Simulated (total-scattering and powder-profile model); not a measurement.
# How far must one measure? G(r) of Ba₁₁Cd₆Sb₁₂ and the range of Q

Ba₁₁Cd₆Sb₁₂ (space group C2/m, No. 12); a = 34.703 Å, b = 4.973 Å, c = 13.422 Å and β = 109.8° (computed by DFT). G(r) was computed from the structure for X-rays, with the data cut at Q = 8 and 27 Å⁻¹.

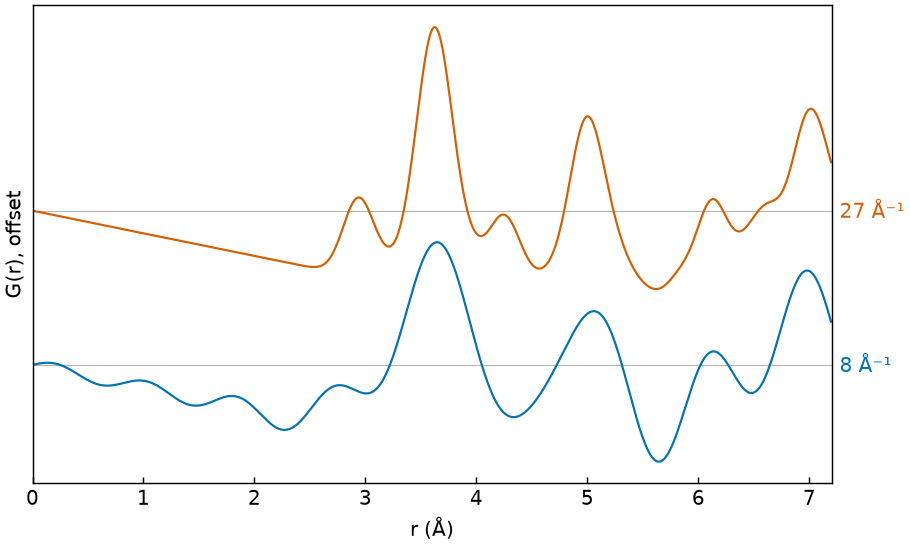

Two distances can be told apart only if they differ by about π/Q_max, which is 0.39 Å at 8 Å⁻¹ and 0.12 Å at 27 Å⁻¹. Thermal motion sets another limit: the pairs at the first distance alone give a peak about 0.30 Å wide, however far the data go. The cut also leaves ripples around every peak, with a period of about 2π/Q_max, 0.79 Å in the lowest curve. They are no distances, though they look like small peaks. Whether Ba₁₁Cd₆Sb₁₂ takes this structure at room conditions isn't tested here.
